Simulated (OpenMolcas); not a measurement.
Multiconfigurational calculation for Ni³⁺

- system: Ni³⁺, among 5 point charges of −2 e at 1.9 Å, trigonal bipyramid (D3h), axial distortion 1.27, whose field is part of the energies.
- method: state-averaged CASSCF, active space 7 electrons in the shell 3d, basis ANO-RCC-VDZP, DKH2 scalar Hamiltonian, spin-orbit coupling by RASSI with atomic mean-field integrals (OpenMolcas)

## Summary

```
                                 quantity                                                                 value
                                  outcome                                                             converged
      energy of the lowest spin-free term                                                   −1524.61033 hartree
    energy of the lowest spin-orbit level                                                   −1524.61354 hartree
largest spread among components of a term                                                              0.0 cm⁻¹
                                 hardware  1 thread of Arm Neoverse V1, 24 GiB of memory available, shared host
                                wall time                                                                  11 s
```

## Notes

Without dynamic correlation the splittings between terms come out too large, often by 20 to 50 %. To bear in mind: point charges lack covalency, field too small at true ligand charges; small active space favours high spin, ground spin may be wrong.

## The input
```
&GATEWAY
Coord
1

Ni 0.0 0.0 0.0
Basis=ANO-RCC-VDZP
Group=NoSym
NoMove
AngMom=0.0 0.0 0.0
AMFI
XField
5 Angstrom 0
1.900000 0.000000 0.000000 -2.000000
-0.950000 1.645448 0.000000 -2.000000
-0.950000 -1.645448 0.000000 -2.000000
0.000000 0.000000 2.413000 -2.000000
0.000000 0.000000 -2.413000 -2.000000
&SEWARD
&RASSCF
FileOrb=start.orb
Symmetry=1
Spin=4
nActEl=7 0 0
Inactive=9
Ras2=5
CIRoot=10 10 1
SDav=10
CIMx=300
Iter=120 100
PrWF=0.3
OrbListing=Nothing
MaxOrb=0
>>> COPY $Project.JobIph JOB001
&RASSCF
FileOrb=start.orb
Symmetry=1
Spin=2
nActEl=7 0 0
Inactive=9
Ras2=5
CIRoot=40 40 1
SDav=40
CIMx=300
Iter=120 100
PrWF=0.3
OrbListing=Nothing
MaxOrb=0
>>> COPY $Project.JobIph JOB002
&RASSI
NrOfJobIphs=2 10 40
1 2 3 4 5 6 7 8 9 10
1 2 3 4 5 6 7 8 9 10 11 12 13 14 15 16 17 18 19 20 21 22 23 24 25 26 27
28 29 30 31 32 33 34 35 36 37 38 39 40
IphNames
JOB001
JOB002
EJob
SpinOrbit
DIPRint=1.0
SOCoupling=1000.0
Subsets=2
Property=9
'ANGMOM' 1 'ANGMOM' 2 'ANGMOM' 3 'MLTPL  1' 1 'MLTPL  1' 2 'MLTPL  1' 3
'AMFI' 1 'AMFI' 2 'AMFI' 3
SOProperty=3
'ANGMOM' 1 'ANGMOM' 2 'ANGMOM' 3
```

The file start.orb holds starting orbitals from an earlier step. A driver script formed the levels outside the program, from RASSI's spin-orbit matrix and the active-space energies, averaged over the components of each term or state.

Command:
```bash
OMP_NUM_THREADS=1 MOLCAS_MEM=1689 MOLCAS_PROJECT=a pymolcas a.inp > a.log  # once for each step of the input, in one work folder
```

## Log (extracts)
```
--- SEWARD ---
Basis set label: NI.ANO-RCC...5S4P2D1F.

      Electronic valence basis set:
      ------------------
      Associated Effective Charge  28.000000 au
      Associated Actual Charge     28.000000 au
      Nuclear Model: Point charge

      Shell  nPrim  nBasis  Cartesian Spherical Contaminant
         s      21       5        X
         p      15       4        X
         d      10       2                 X
         f       6       1                 X
                  Relativistic Douglas-Kroll-Hess integrals:
                    - DKH order of Hamiltonian: 2
                    - DKH order of Properties : 0
                  Atomic mean-field integrals
--- RASSCF ---
Wave function specifications:
      -----------------------------

      Number of closed shell electrons          18
      Number of electrons in active shells       7
      Max number of holes in RAS1 space          0
      Max nr of electrons in RAS3 space          0
      Number of inactive orbitals                9
      Number of active orbitals                  5
      Number of secondary orbitals              20
      Spin quantum number                      1.5
      State symmetry                             1
Orbital specifications:
      -----------------------

      Symmetry species                           1
                                                 a
      Frozen orbitals                            0
      Inactive orbitals                          9
      Active orbitals                            5
      RAS1 orbitals                              0
      RAS2 orbitals                              5
      RAS3 orbitals                              0
      Secondary orbitals                        20
      Deleted orbitals                           0
      Number of basis functions                 34
      Number of CSFs                            10
      Number of root(s) required                10
      Iter CI   SX   CI       RASSCF       Energy    max ROT     max BLB   max BLB  Level Ln srch  Step   QN
          iter iter root      energy       change     param      element    value   shift minimum  type update
 Nr of preliminary CI iterations:   1
      Total energies have been shifted. Add                -1000.00 au
        1   1    7    0  -524.17531423    0.00E+00  -1.61E-01*  10  23 1  6.36E-01*  0.00   0.00    SX    NO
        2   1    7    0  -524.48587101   -3.11E-01*  7.68E-02    9  22 1  4.31E-01*  0.11   0.00    SX    NO
        3   1    7    0  -524.53410552   -4.82E-02*  5.85E-02    8  21 1 -2.17E-01*  0.00   0.00    SX    NO
        4   1    7    0  -524.55147246   -1.74E-02*  4.44E-02    9  22 1  1.71E-01*  0.02   0.00    SX    NO
        5   1    7    0  -524.55916294   -7.69E-03*  1.79E-02    8  21 1 -1.30E-01*  0.00   0.56    LS   YES
        6   1    6    0  -524.57210295   -1.29E-02* -1.90E-03   12  25 1  9.25E-03*  0.00   1.09    QN   YES
        7   1    5    0  -524.57219673   -9.38E-05*  9.28E-05    9  22 1  6.79E-04*  0.00   0.98    QN   YES
        8   1    4    0  -524.57219689   -1.60E-07*  1.57E-05    9  22 1  7.29E-05   0.00   1.09    QN   YES
        9   1    4    0  -524.57219689   -2.78E-09  -4.83E-06   12  16 1  3.92E-06   0.00   0.98    QN   YES
      Convergence after  9 iterations
       10   1    4    0  -524.57219689   -3.75E-11  -4.83E-06    8  21 1 -8.30E-07   0.00   0.98    QN   YES
      Natural orbitals and occupation numbers for root  1
      sym 1:   1.125643   1.874357   1.000000   1.874357   1.125643
      Natural orbitals and occupation numbers for root  2
      sym 1:   1.721151   1.721151   1.278849   1.278849   1.000000
      Natural orbitals and occupation numbers for root  3
      sym 1:   1.000000   1.721151   1.721151   1.278849   1.278849
::    RASSCF root number  1 Total energy:  -1524.61032564
::    RASSCF root number  2 Total energy:  -1524.60409283
::    RASSCF root number  3 Total energy:  -1524.60409283
::    RASSCF root number  4 Total energy:  -1524.60058317
::    RASSCF root number  5 Total energy:  -1524.60057662
::    RASSCF root number  6 Total energy:  -1524.59457956
::    RASSCF root number  7 Total energy:  -1524.59457955
::    RASSCF root number  8 Total energy:  -1524.50933342
::    RASSCF root number  9 Total energy:  -1524.50933341
::    RASSCF root number 10 Total energy:  -1524.49447192
--- RASSCF ---
Wave function specifications:
      -----------------------------

      Number of closed shell electrons          18
      Number of electrons in active shells       7
      Max number of holes in RAS1 space          0
      Max nr of electrons in RAS3 space          0
      Number of inactive orbitals                9
      Number of active orbitals                  5
      Number of secondary orbitals              20
      Spin quantum number                      0.5
      State symmetry                             1
Orbital specifications:
      -----------------------

      Symmetry species                           1
                                                 a
      Frozen orbitals                            0
      Inactive orbitals                          9
      Active orbitals                            5
      RAS1 orbitals                              0
      RAS2 orbitals                              5
      RAS3 orbitals                              0
      Secondary orbitals                        20
      Deleted orbitals                           0
      Number of basis functions                 34
      Number of CSFs                            40
      Number of root(s) required                40
      Iter CI   SX   CI       RASSCF       Energy    max ROT     max BLB   max BLB  Level Ln srch  Step   QN
          iter iter root      energy       change     param      element    value   shift minimum  type update
 Nr of preliminary CI iterations:   1
      Total energies have been shifted. Add                -1000.00 au
        1   1    6    0  -524.43291469    0.00E+00   6.12E-03   14  27 1 -1.78E-02*  0.00   0.00    SX    NO
        2   1    6    0  -524.43314634   -2.32E-04* -3.54E-03    9  21 1 -1.69E-02*  0.00   0.00    SX    NO
        3   1    6    0  -524.43320449   -5.82E-05* -3.09E-03    9  21 1  1.13E-02*  0.00   0.00    SX    NO
        4   1    6    0  -524.43323998   -3.55E-05* -2.47E-03    9  21 1 -9.56E-03*  0.00   0.00    SX    NO
        5   1    6    0  -524.43326370   -2.37E-05* -1.10E-03    9  21 1  7.71E-03*  0.00   0.55    LS   YES
        6   1    4    0  -524.43330913   -4.54E-05* -8.21E-06   14  27 1 -3.84E-05   0.00   1.01    QN   YES
        7   1    3    0  -524.43330913   -1.64E-09  -4.05E-07    9  21 1 -3.37E-06   0.00   1.03    QN   YES
      Convergence after  7 iterations
        8   1    3    0  -524.43330913   -8.41E-12  -4.05E-07    8  20 1 -5.38E-07   0.00   1.03    QN   YES
      Natural orbitals and occupation numbers for root  1
      sym 1:   1.157988   1.685137   1.315924   1.682973   1.157979
      Natural orbitals and occupation numbers for root  2
      sym 1:   1.157989   1.682973   1.315924   1.685137   1.157978
      Natural orbitals and occupation numbers for root  3
      sym 1:   1.323235   1.500000   1.353529   1.500000   1.323236
::    RASSCF root number  1 Total energy:  -1524.50848147
::    RASSCF root number  2 Total energy:  -1524.50848147
::    RASSCF root number  3 Total energy:  -1524.50591723
::    RASSCF root number  4 Total energy:  -1524.50584579
::    RASSCF root number  5 Total energy:  -1524.50500831
::    RASSCF root number  6 Total energy:  -1524.50500831
::    RASSCF root number  7 Total energy:  -1524.50311338
::    RASSCF root number  8 Total energy:  -1524.50299123
::    RASSCF root number  9 Total energy:  -1524.50299122
::    RASSCF root number 10 Total energy:  -1524.47983850
::    RASSCF root number 11 Total energy:  -1524.47983850
::    RASSCF root number 12 Total energy:  -1524.47654899
::    RASSCF root number 13 Total energy:  -1524.47522024
::    RASSCF root number 14 Total energy:  -1524.47522024
::    RASSCF root number 15 Total energy:  -1524.47423928
::    RASSCF root number 16 Total energy:  -1524.47423928
::    RASSCF root number 17 Total energy:  -1524.47349484
::    RASSCF root number 18 Total energy:  -1524.47345524
::    RASSCF root number 19 Total energy:  -1524.46951028
::    RASSCF root number 20 Total energy:  -1524.46951028
::    RASSCF root number 21 Total energy:  -1524.46674432
::    RASSCF root number 22 Total energy:  -1524.46674432
::    RASSCF root number 23 Total energy:  -1524.46412427
::    RASSCF root number 24 Total energy:  -1524.46322155
::    RASSCF root number 25 Total energy:  -1524.45791494
::    RASSCF root number 26 Total energy:  -1524.45791494
::    RASSCF root number 27 Total energy:  -1524.45776604
::    RASSCF root number 28 Total energy:  -1524.45776604
::    RASSCF root number 29 Total energy:  -1524.37981187
::    RASSCF root number 30 Total energy:  -1524.37971260
--- RASSI ---
SPIN-FREE ENERGIES:
  (Shifted by EMIN (a.u.) =      -1524.6103256405)

 SF State       Relative EMIN(au)   Rel lowest level(eV)    D:o, cm**(-1)      L_eff

     1             0.0000000000        0.0000000000              0.0000         3.0
     2             0.0062328097        0.1696033912           1367.9436         3.0
     3             0.0062328106        0.1696034167           1367.9438         3.0
     4             0.0097424725        0.2651061817           2138.2256         3.0
     5             0.0097490226        0.2652844186           2139.6631         3.0
     6             0.0157460834        0.4284727572           3455.8658         3.0
     7             0.0157460860        0.4284728286           3455.8664         3.0
     8             0.1009922248        2.7481384358          22165.2313         1.0
     9             0.1009922270        2.7481384975          22165.2318         1.0
    11             0.1018441734        2.7713211385          22352.2124         4.1
    12             0.1018441734        2.7713211385          22352.2124         4.1
    13             0.1044084121        2.8410976284          22914.9978         4.0
    14             0.1044798466        2.8430414600          22930.6758         4.0
    15             0.1053173308        2.8658305655          23114.4823         4.0
    16             0.1053173308        2.8658305655          23114.4823         4.0
    17             0.1072122586        2.9173941792          23530.3709         3.9
    18             0.1073344153        2.9207182333          23557.1812         4.0
    19             0.1073344159        2.9207182492          23557.1814         4.0
    10             0.1158537227        3.1525403972          25426.9531         1.0
    20             0.1304871363        3.5507358671          28638.6161         5.0
    21             0.1304871363        3.5507358671          28638.6161         5.0
    22             0.1337766526        3.6402481653          29360.5815         1.8
    23             0.1351053958        3.6764051085          29652.2069         4.9
    24             0.1351053958        3.6764051085          29652.2069         4.9
    25             0.1360863636        3.7030986017          29867.5045         1.5
    26             0.1360863644        3.7030986252          29867.5047         1.5
    27             0.1368307977        3.7233556867          30030.8889         5.0
    28             0.1368703970        3.7244332373          30039.5799         5.0
    29             0.1408153574        3.8317810791          30905.3987         4.9
    30             0.1408153574        3.8317810791          30905.3987         4.9
    31             0.1435813194        3.9070467398          31512.4571         4.6
    32             0.1435813212        3.9070467877          31512.4575         4.6
    33             0.1462013691        3.9783419245          32087.4916         2.1
    34             0.1471040932        4.0029062974          32285.6166         4.7
    35             0.1524106977        4.1473063626          33450.2817         2.5
    36             0.1524106991        4.1473064004          33450.2820         2.5
    37             0.1525596016        4.1513582457          33482.9623         2.2
    38             0.1525596021        4.1513582587          33482.9624         2.2
    39             0.2305137736        6.2725993288          50591.9255         3.0
    40             0.2306130417        6.2753005508          50613.7123         3.0
Eigenvalues of complex Hamiltonian:
   -----------------------------------
  (Shifted by EMIN (a.u.) =      -1524.6103256405)

 SO State       Relative EMIN(au)   Rel lowest level(eV)    D:o, cm**(-1)     J-value

     1            -0.0032138179        0.0000000000              0.0000         4.3
     2            -0.0032138179        0.0000000000              0.0000         4.3
     3            -0.0020765717        0.0309460461            249.5967         3.9
     4            -0.0020765717        0.0309460461            249.5967         3.9
     5             0.0031486649        0.1731319765           1396.4036         3.5
     6             0.0031486649        0.1731319765           1396.4036         3.5
     7             0.0041001774        0.1990239510           1605.2364         1.7
     8             0.0041001774        0.1990239510           1605.2364         1.7
     9             0.0060222145        0.2513252448           2027.0748         3.1
    10             0.0060222145        0.2513252448           2027.0748         3.1
    11             0.0065292430        0.2651221934           2138.3547         2.8
    12             0.0065292430        0.2651221934           2138.3547         2.8
    13             0.0067735457        0.2717700100           2191.9730         3.4
    14             0.0067735457        0.2717700100           2191.9730         3.4
    15             0.0097377982        0.3524314300           2842.5512         2.2
    16             0.0097377982        0.3524314300           2842.5512         2.2
    17             0.0100264962        0.3602873006           2905.9131         2.7
    18             0.0100264962        0.3602873006           2905.9131         2.7
    19             0.0131811055        0.4461285948           3598.2698         1.9
    20             0.0131811055        0.4461285948           3598.2698         1.9
    21             0.0136201963        0.4580768640           3694.6391         2.4
    22             0.0136201963        0.4580768640           3694.6391         2.4
    23             0.0167277624        0.5426380455           4376.6710         1.7
    24             0.0167277624        0.5426380455           4376.6710         1.7
    25             0.0190798921        0.6066427555           4892.9038         1.6
    26             0.0190798921        0.6066427555           4892.9038         1.6
    27             0.0198608609        0.6278939980           5064.3066         2.2
    28             0.0198608609        0.6278939980           5064.3066         2.2
    29             0.0989436990        2.7798476495          22420.9834         1.2
    30             0.0989436990        2.7798476495          22420.9834         1.2
    31             0.0996156985        2.7981336896          22568.4702         1.7
    32             0.0996156985        2.7981336896          22568.4702         1.7
    33             0.0998923524        2.8056618237          22629.1887         2.9
    34             0.0998923524        2.8056618237          22629.1887         2.9
    35             0.0999889218        2.8082896110          22650.3832         1.9
    36             0.0999889218        2.8082896110          22650.3832         1.9
    37             0.1004315805        2.8203349688          22747.5356         1.7
    38             0.1004315805        2.8203349688          22747.5356         1.7
    39             0.1017761135        2.8569215768          23042.6265         1.4
    40             0.1017761135        2.8569215768          23042.6265         1.4
    41             0.1019202405        2.8608434703          23074.2587         3.8
Weights of the five most important spin-orbit-free states for each spin-orbit state.

 SO State  Total energy (au)           Spin-free states, spin, and weights
 -------------------------------------------------------------------------------------------------------
    1        -0.003214       1 1.5  0.7668    2 1.5  0.1136    3 1.5  0.1136   17 0.5  0.0018    6 1.5  0.0017
    2        -0.003214       1 1.5  0.7668    2 1.5  0.1136    3 1.5  0.1136   17 0.5  0.0018    6 1.5  0.0017
    3        -0.002077       1 1.5  0.7678    3 1.5  0.1100    2 1.5  0.1100    6 1.5  0.0049    7 1.5  0.0049
    4        -0.002077       1 1.5  0.7678    3 1.5  0.1100    2 1.5  0.1100    6 1.5  0.0049    7 1.5  0.0049
    5         0.003149       2 1.5  0.4439    3 1.5  0.4439    6 1.5  0.0480    7 1.5  0.0480    4 1.5  0.0068
    6         0.003149       2 1.5  0.4439    3 1.5  0.4439    6 1.5  0.0480    7 1.5  0.0480    4 1.5  0.0068
    7         0.004100       4 1.5  0.4987    5 1.5  0.4980   12 0.5  0.0015   11 0.5  0.0015   24 0.5  0.0001
    8         0.004100       4 1.5  0.4987    5 1.5  0.4980   12 0.5  0.0015   11 0.5  0.0015   24 0.5  0.0001
    9         0.006022       2 1.5  0.3360    3 1.5  0.3360    1 1.5  0.2263    6 1.5  0.0459    7 1.5  0.0459
   10         0.006022       2 1.5  0.3360    3 1.5  0.3360    1 1.5  0.2263    6 1.5  0.0459    7 1.5  0.0459
   11         0.006529       4 1.5  0.4044    5 1.5  0.4031    6 1.5  0.0948    7 1.5  0.0948   13 0.5  0.0009
   12         0.006529       4 1.5  0.4044    5 1.5  0.4031    6 1.5  0.0948    7 1.5  0.0948   13 0.5  0.0009
```

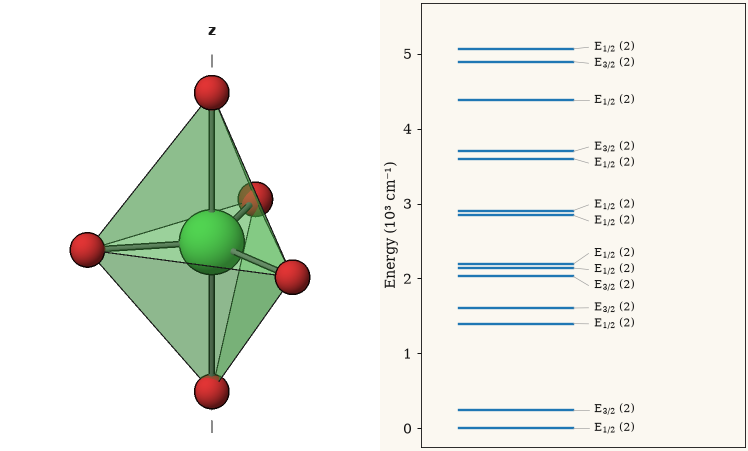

Ni³⁺ (3d⁷) among 5 point charges of −2 e at 1.9 Å, arranged as: trigonal bipyramid (D3h), axial distortion 1.27, with its levels. Labels give the representation in O, Td, D4 or D3 as the site allows (double group for half-integer spin) where it could be assigned and, in brackets, the degeneracy; spin-free states, where drawn, share the zero of the spin-orbit levels. The ground level is E₁/₂, a Kramers doublet, 100 % from states of spin multiplicity 4. Its principal g values are 1.84, 6.27 and 6.27, easy-plane. The next level lies at 250 cm⁻¹ (E₃/₂).
